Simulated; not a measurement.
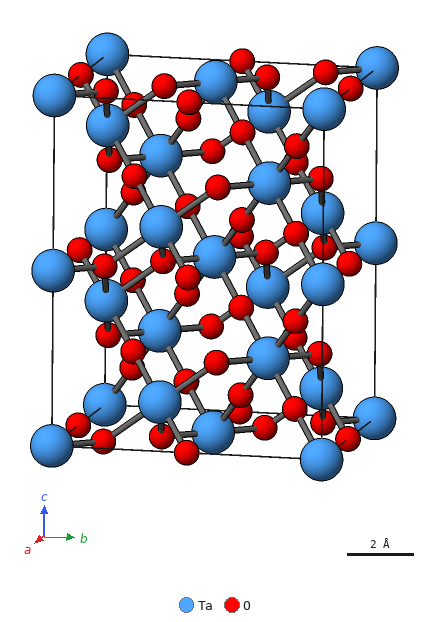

**Figure 1.** The structure (ball-and-stick view of the cell of the calculation, seen slightly off an axis).

# Single-point calculation of Ta₂O₅ (part 1 of 2)

Ta₂O₅ (Pmmm, 56 atoms in the cell), computed with DFT PBE, scalar-relativistic, plane waves, PAW, no spin polarisation.

The structure derives from an entry of the Crystallography Open Database.

## Output
```
Engine: dft, x86_64-unknown-linux-gnu
Pseudopotentials: kind: paw
Pseudopotential: Ta, paw, valence charge 13, recommended cutoff 420 eV (normal), Ta.paw
Pseudopotential: O, paw, valence charge 6, recommended cutoff 420 eV (normal), O.paw
Functional definition: PBE
  parameter kappa = 0.804
  parameter beta = 0.06672455060314922
  exchange = pbe_x(kappa = kappa, mu = beta*pi^2/3)
  correlation = pbe_c(beta = beta)
Crystal: 56 atoms, lattice volume = 712.681 Å³
Basis set: ecut = 420 eV, 13935 PW (Γ), exchange–correlation on 120×120×144 points (8 copies of the dense FFT grid, shifted against one another)
Bands: 280, of which v1, the nominal top of the filled ones, is band 224 counted from 1 (223 counted from 0)
Symmetry: 32 space group operations
Space group: Pmmm (ITA 47), of the structure as read, at distance tolerance 8.9e-5 Å
k-points: 3 of 4
Non-local potential: Ta, projectors of the file, l = 0: 3, l = 1: 2, l = 2: 2, l = 3: 1
Non-local potential: O, projectors of the file, l = 0: 2, l = 1: 2, l = 2: 1
PAW form: soft (Blöchl's): semilocal exchange-correlation on the pseudo side does not see the compensation charge
PAW one-centre angular grid: Ta, 590 points (default); XC on 64 Gauss nodes
PAW one-centre angular grid: O, 110 points (default); XC on 64 Gauss nodes
Initial density: superposition of atomic densities (neutral atoms: chi_scale 0, normalization atom), corrected by the library's trained network
Initial wavefunctions: pseudopotential atomic-orbital guess
Functional: x = pbe(κ = 0.804, μ = 0.2195149727645171), c = pbe(β = 0.06672455060314922)
SCF iter   1: F=—  HF=-181653.622274 eV  |F-HF|=—  |Δ(HF+E_count)|=         —  Δρ=8.74e-3  dr2=6.70e-1  ethr=1.77e-3  ⟨swp⟩=6.0  Hψ=3092  notcnv=0  defer=94
preconditioner: auto → Resta (q_TF=auto, 2.525 Å⁻¹)  ε∞=6.2  [insulator: Δε(μ)=0.537 eV  Ē_g=10.864 eV  σ=0.050 eV  W_gap=1.00  n_scr=192 (ndim 8)  ℏωp=24.9 eV  f_vac=0.092  D(μ)=0.00/eV (n_scr^D=0)  ε∞_Penn≈6.2]
SCF iter   2: F=—  HF=-181653.498425 eV  |F-HF|=—  |Δ(HF+E_count)|=   1.24e-1  Δρ=4.24e-3  dr2=1.10e-1  ethr=1.50e-4  ⟨swp⟩=2.0  Hψ=1315  notcnv=0  defer=136
SCF iter   3: F=—  HF=-181653.484792 eV  |F-HF|=—  |Δ(HF+E_count)|=   1.36e-2  Δρ=2.10e-3  dr2=4.01e-2  ethr=2.45e-5  ⟨swp⟩=2.0  Hψ=1010  notcnv=0  defer=76
automatic band count: iteration 3 solves 260 bands in place of 280: the levels show a gap, and the empty bands left out lie too high to hold charge; the band table lists the bands solved (type scf.n_extra_bands for more)
SCF iter   4: F=—  HF=-181653.480115 eV  |F-HF|=—  |Δ(HF+E_count)|=   4.68e-3  Δρ=5.21e-4  dr2=2.18e-3  ethr=8.96e-6  ⟨swp⟩=2.0  Hψ=1061  notcnv=0  defer=76
SCF iter   5: F=—  HF=-181653.480568 eV  |F-HF|=—  |Δ(HF+E_count)|=   4.54e-4  Δρ=4.68e-4  dr2=1.35e-3  ethr=4.86e-7  ⟨swp⟩=2.0  Hψ=1324  notcnv=0  defer=76
SCF iter   6: F=—  HF=-181653.480433 eV  |F-HF|=—  |Δ(HF+E_count)|=   1.35e-4  Δρ=9.94e-5  dr2=6.32e-5  ethr=3.01e-7  ⟨swp⟩=2.0  Hψ=1172  notcnv=0  defer=76
SCF iter   7: F=—  HF=-181653.479955 eV  |F-HF|=—  |Δ(HF+E_count)|=   4.79e-4  Δρ=7.73e-5  dr2=3.54e-5  ethr=1.41e-8  ⟨swp⟩=2.0  Hψ=1180  notcnv=0  defer=76
SCF iter   8: F=—  HF=-181653.479953 eV  |F-HF|=—  |Δ(HF+E_count)|=   2.01e-6  Δρ=1.65e-5  dr2=1.98e-6  ethr=7.91e-9  ⟨swp⟩=2.0  Hψ=1172  notcnv=0  defer=76
SCF iter   9: F=—  HF=-181653.479954 eV  |F-HF|=—  |Δ(HF+E_count)|=   1.47e-6  Δρ=5.32e-6  dr2=2.66e-7  ethr=4.41e-10  ⟨swp⟩=2.0  Hψ=1324  notcnv=0  defer=76
SCF iter  10: F=-181653.479955 eV  HF=-181653.479955 eV  |F-HF|=1.65e-8  |Δ(HF+E_count)|=   1.70e-7  Δρ=2.80e-6  dr2=4.81e-8  ethr=2.23e-11  ⟨swp⟩=10.3  Hψ=3243  notcnv=0
SCF 1 converged in 10 iterations: F = -181653.479955 eV  dr2 = 4.81e-8
  greatest PAW one-centre occupation: 0.999 electrons in one spin orbital (limit 2), on the Ta atom at site 15 (counted from 0), in its partial waves of l = 0
```

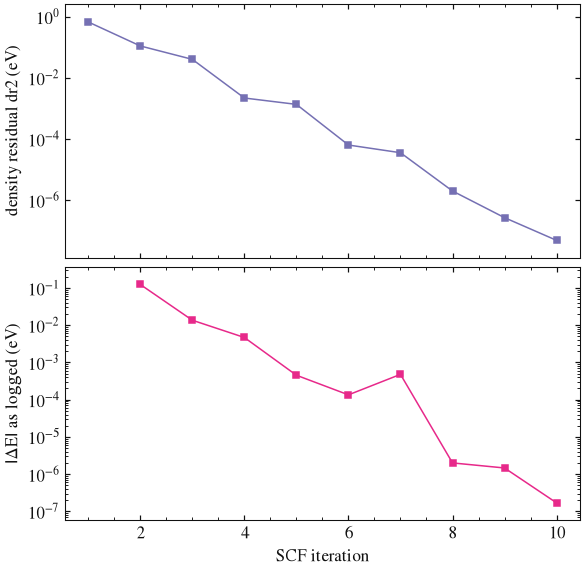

**Figure 2.** Convergence of the self-consistent field: density residual dr2 and size of the energy change against the SCF iteration. The residual falls at every step.

```
SCF converged after 10 iterations
Free energy (F): -181653.479955 eV
Harris-Foulkes:  -181653.479955 eV  (|F-HF|=1.65e-8)
Internal energy: -181653.479021 eV  (E = F + TS)
E sigma→0 (E₀):  -181653.479488 eV
Entropy (-TS):   -0.000934 eV (-0.017 meV/atom)
Fermi energy:    9.373931 eV
--- Per-component energies (eV) ---
  E_band       = -3794.139294
  E_kinetic    = 12830.190189
  E_local      = -29913.972527  (includes V_loc(G=0)·N_el)
  E_nonlocal   = 2148.176322
  E_hartree    = 10693.774065
  E_xc         = -6425.845881
  E_vxc        = -7001.076962  (∫ρ·V_xc dr)
  E_paw        = -140678.147189  (= ΣΔE_a)
  E_vpaw       = -3245.110197  (= ΣTr[D̂ρ^β])
  E_aug_tail   = 0.101109  (compensation charges beyond the density's cutoff)
  E_ewald      = -30307.755109
  E_smearing   = -0.000934  (= −TS)
  E_closure    = -0.000000  (closes the sum)
  Σ components = -181653.479955   (vs F -181653.479955, Δ=0.00e0)
--- Forces (eV/Å), atoms counted from 1 ---
  atom   1  Ta    -0.00000000     0.00000000    -0.00000000
  atom   2  Ta    -0.00000000    -0.00000000    -0.00000000
  atom   3  Ta    -0.00000000     0.00000000    -0.00000000
  atom   4  Ta    -0.00000000     0.00000000    -0.00000000
  atom   5  Ta    -0.00000000    -0.00000000    -0.00000000
  atom   6  Ta    -0.00000000     0.00000000    -0.00000000
  atom   7  Ta    -0.00000000    -0.00000000    -0.00000000
  atom   8  Ta    -0.00000000    -0.00000000    -0.00000000
  atom   9  Ta     0.00000000    -0.00000000     0.00000000
  atom  10  Ta     0.00000000     0.00000000     0.00000000
  atom  11  Ta     0.00000000    -0.00000000    -0.00000000
  atom  12  Ta     0.00000000     0.00000000    -0.00000000
  atom  13  Ta     0.00000000     0.00000000     0.00000000
  atom  14  Ta     0.00000000    -0.00000000     0.00000000
  atom  15  Ta     0.00000000     0.00000000     0.00000000
  atom  16  Ta     0.00000000    -0.00000000     0.00000000
  atom  17  O      0.00000000     0.00000000     0.83630363
  atom  18  O      0.00000000     0.00000000     0.83630363
  atom  19  O      0.00000000    -0.00000000     0.83630363
  atom  20  O      0.00000000     0.00000000     0.83630363
  atom  21  O      0.00000000     0.00000000     0.83630363
  atom  22  O      0.00000000    -0.00000000     0.83630363
  atom  23  O      0.00000000     0.00000000     0.83630363
  atom  24  O      0.00000000    -0.00000000     0.83630363
  atom  25  O     -0.00000000    -0.00000000    -0.83630363
  atom  26  O     -0.00000000    -0.00000000    -0.83630363
  atom  27  O     -0.00000000    -0.00000000    -0.83630363
  atom  28  O     -0.00000000     0.00000000    -0.83630363
  atom  29  O     -0.00000000     0.00000000    -0.83630363
  atom  30  O     -0.00000000    -0.00000000    -0.83630363
  atom  31  O     -0.00000000     0.00000000    -0.83630363
  atom  32  O     -0.00000000    -0.00000000    -0.83630363
  atom  33  O     -0.00000000    -0.00000000     0.00000000
  atom  34  O     -0.00000000     0.00000000     0.00000000
  atom  35  O     -0.00000000    -0.00000000     0.00000000
  atom  36  O     -0.00000000     0.00000000     0.00000000
  atom  37  O     -0.00000000    -0.00000000    -0.00000000
  atom  38  O     -0.00000000    -0.00000000     0.00000000
  atom  39  O     -0.00000000     0.00000000     0.00000000
  atom  40  O     -0.00000000    -0.00000000     0.00000000
  atom  41  O      0.00000000    -0.00000000    -0.00000000
  atom  42  O     -0.00000000    -0.00000000    -0.00000000
  atom  43  O      0.00000000    -0.00000000    -0.00000000
  atom  44  O      0.00000000    -0.00000000    -0.00000000
  atom  45  O     -0.00000000    -0.00000000    -0.00000000
  atom  46  O      0.00000000    -0.00000000    -0.00000000
  atom  47  O     -0.00000000    -0.00000000    -0.00000000
  atom  48  O      0.00000000    -0.00000000    -0.00000000
  atom  49  O      0.00000000     0.00000000     0.00000000
  atom  50  O      0.00000000    -0.00000000    -0.00000000
  atom  51  O      0.00000000     0.00000000     0.00000000
  atom  52  O      0.00000000    -0.00000000     0.00000000
  atom  53  O      0.00000000    -0.00000000    -0.00000000
  atom  54  O      0.00000000     0.00000000     0.00000000
  atom  55  O      0.00000000    -0.00000000     0.00000000
  atom  56  O      0.00000000     0.00000000     0.00000000
  max |Σ_I F_I| component: 2.00e-15 eV/Å
--- Band table (eV) ---
  k-point 0: bands = ["-60.9467", "-60.9463", "-60.9456", "-60.9456", "-60.9456", "-60.9456", "-60.9449", "-60.9444", "-58.2345", "-58.2340", "-58.2335", "-58.2335", "-58.2335", "-58.2335", "-58.2331", "-58.2326", "-27.5263", "-27.5195", "-27.5140", "-27.5140", "-27.5131", "-27.5131", "-27.5066", "-27.5017", "-27.3337", "-27.3279", "-27.2804", "-27.2804", "-27.2804", "-27.2804", "-27.2523", "-27.2448", "-27.2316", "-27.2265", "-27.1907", "-27.1907", "-27.1893", "-27.1893", "-27.1326", "-27.1282",
      "-25.3896", "-25.3854", "-25.2651", "-25.2651", "-25.2647", "-25.2647", "-25.1392", "-25.1349", "-25.0531", "-25.0529", "-25.0464", "-25.0464", "-25.0463", "-25.0463", "-25.0399", "-25.0397", "-24.8235", "-24.8108", "-24.7610", "-24.7610", "-24.7610", "-24.7610", "-24.7096", "-24.6978", "-10.2125", "-9.6972", "-9.6972", "-9.6532", "-9.6151", "-9.6047", "-9.4437", "-9.4348", "-9.2797", "-9.2018", "-9.2018", "-9.1150", "-8.9929", "-8.9929", "-8.9519", "-8.9519",
      "-8.8736", "-8.8736", "-8.7275", "-8.6746", "-8.6028", "-8.6028", "-8.5519", "-8.5519", "-8.4157", "-8.2394", "-8.2349", "-8.2349", "-8.1931", "-8.0436", "-7.7006", "-7.6747", "-7.3324", "-7.3136", "-7.0545", "-7.0545", "-7.0516", "-7.0516", "-6.3202", "-6.2658", "1.7285", "1.7590", "1.9287", "1.9662", "1.9718", "2.0128", "2.3497", "2.3497", "3.0186", "3.0796", "3.0796", "3.1171", "3.1641", "3.1641", "3.1896", "3.2079",
      "3.2953", "3.2964", "3.3978", "3.5841", "3.5841", "3.6151", "3.6151", "3.7059", "3.7457", "3.7578", "3.7578", "3.7819", "3.8788", "3.8788", "3.9767", "4.0374", "4.0374", "4.2432", "4.2432", "4.5098", "4.5418", "4.5418", "4.5728", "4.5728", "4.6229", "4.6229", "4.6320", "4.7069", "4.7069", "4.7368", "4.7723", "4.7723", "4.8426", "4.8969", "4.9689", "4.9864", "5.0083", "5.0248", "5.0248", "5.1136",
      "5.1162", "5.1679", "5.3013", "5.3013", "5.3362", "5.3791", "5.4002", "5.5290", "5.5290", "5.5849", "5.7367", "5.7999", "5.7999", "5.8053", "5.8053", "5.9554", "5.9554", "6.0057", "6.0277", "6.1181", "6.1181", "6.1875", "6.1916", "6.1916", "6.3281", "6.4268", "6.5793", "6.5793", "6.6190", "6.6339", "6.8044", "6.8236", "6.8250", "6.9453", "6.9455", "7.0083", "7.0112", "7.0112", "7.1518", "7.1518",
      "7.3319", "7.4163", "7.4163", "7.4367", "7.4742", "7.5051", "7.6826", "7.8546", "7.9161", "8.0024", "8.0024", "8.1331", "8.2169", "8.3200", "8.3200", "8.3625", "8.4217", "8.4488", "8.5457", "8.5457", "8.5531", "8.5531", "8.6429", "9.2819", "9.5298", "9.6031", "9.6271", "9.9803", "9.9803", "10.0192", "10.0812", "10.3780", "10.5548", "10.5548", "10.6774", "10.6986", "11.3831", "11.3831", "11.3868", "11.3868",
      "11.4651", "11.6723", "11.8647", "11.8647", "11.9414", "11.9414", "12.3067", "12.3283", "12.5379", "12.5924", "12.9195", "12.9544", "12.9722", "13.1580", "13.1580", "13.2288", "13.2288", "13.4605", "13.4702", "13.4702"]
```

Run time: the run behind this (56 atoms in its input) needed 3.3 s of wall time on 8 threads of Intel Xeon 6975P-C (Granite Rapids), with a peak memory of 2.8 GiB. The command was `dft run input.yaml --threads 8 --pin off --max-ram 16384MiB --backend cpu --events-out ev --progress --plain --runs-dir out`. The host was shared, so the time is rough. The program was a development build.
